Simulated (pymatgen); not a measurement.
# Ca₃SiO₅ seen with X-rays and with neutrons

Ca₃SiO₅, hexagonal, space group P6₃mc (No. 186), a = 7.251 Å and c = 5.558 Å (computed by DFT). Both patterns were computed from this one structure by kinematic theory, for X-rays of 0.6199 Å and neutrons of 1.1545 Å (nuclear scattering alone). The axis Q = 4π sin θ/λ doesn’t depend on the wavelength, so lines of the same planes stand at the same place.

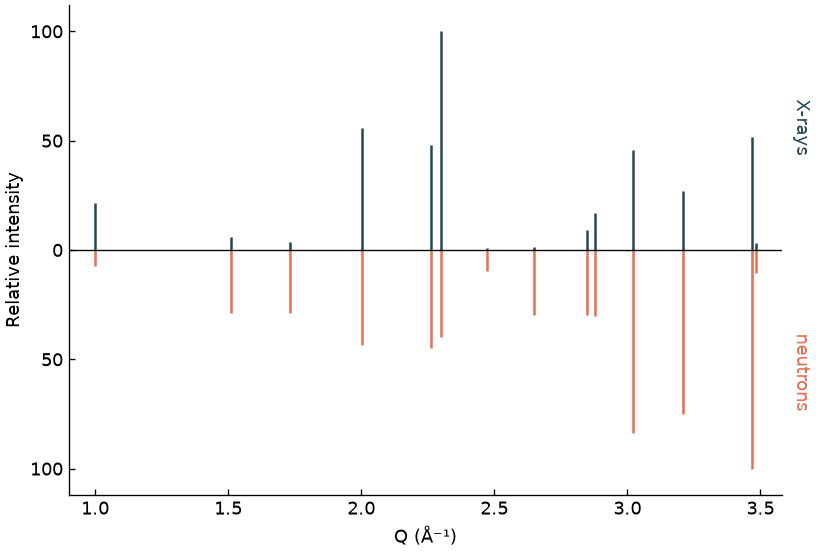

In the range that both cover, (201) (d = 2.734 Å) is the strongest line with X-rays and (220) (d = 1.813 Å) with neutrons. (220) goes from 52 % with X-rays to 100 % with neutrons. (201) goes from 100 % with X-rays to 40 % with neutrons. X-rays scatter from electrons, so Ca with 20 of them outweighs O with 8, and the atoms' scattering falls off towards high Q. Neutrons scatter from nuclei, without such a fall-off, and with scattering lengths that have nothing to do with the number of electrons: 4.7 fm for Ca, 4.1 fm for Si and 5.8 fm for O. Both patterns are scaled to their strongest line in the range shown; lines under about 0.5 % are missing. Whether Ca₃SiO₅ takes this structure at room conditions isn't tested here.

Wall times of the underlying runs (pymatgen, Ca3SiO5), all on 1 thread of Arm Neoverse V1, shared host:

| run | wall time |
| --- | --- |
| X-ray powder pattern | 1.5 s |
| neutron powder pattern | 1.5 s |
